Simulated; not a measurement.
# How the magnetic order of MnS melts

MnS (space group Fm3̄m, No. 225); a = 5.209 Å. Classical Heisenberg spins (512 of them), simulated by Monte Carlo with exchange couplings computed with PBEsol with a Hubbard term (U − J = 4.0 eV on Mn, a chosen value on which the result depends).

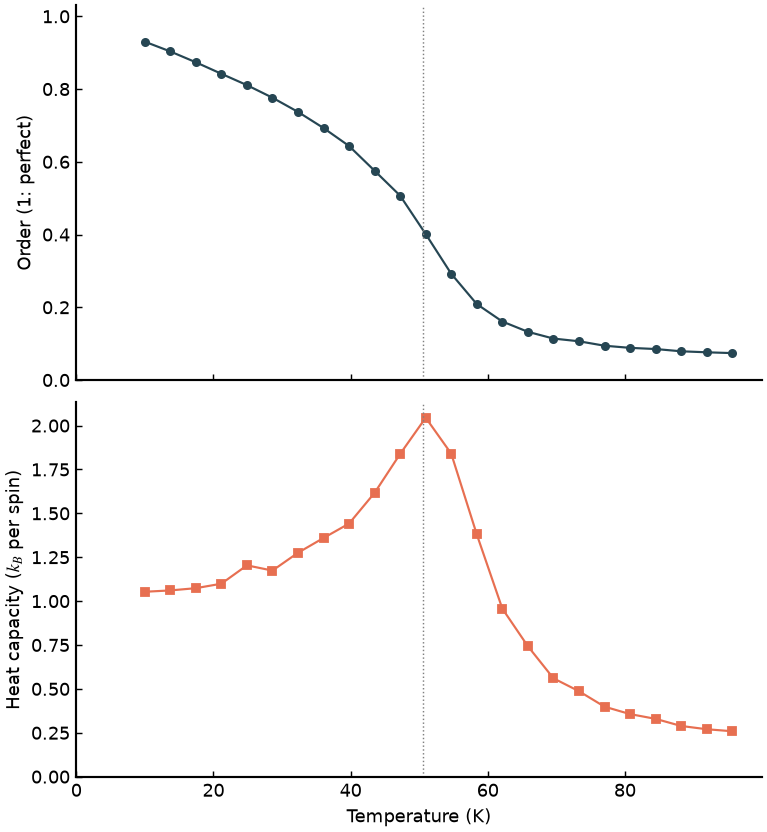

The heat capacity peaks near 51 K, where the antiferromagnetic order breaks down; the grid of temperatures makes this uncertain by some 4 K. Mean-field theory with the same couplings puts the transition at 82 K, about 60 % higher, because it leaves out the fluctuations of neighbouring spins. Couplings and temperature belong to the order that was computed; the real material may order differently. Above the peak a little order remains because the simulated piece of crystal is finite, and the scatter of the points is statistical. Towards low temperature the heat capacity tends to one k_B per spin, not to zero: the spins are classical vectors.

Measured cost: 5.9 min on 4 threads of Arm Neoverse N1, shared host (SCF, exchange couplings and bands, from a saved state, PBEsol+U, spin-polarised, MnS, 4 atoms, k-mesh 10×10×5, cutoff 420 eV). The earlier runs whose files it reads are not counted.
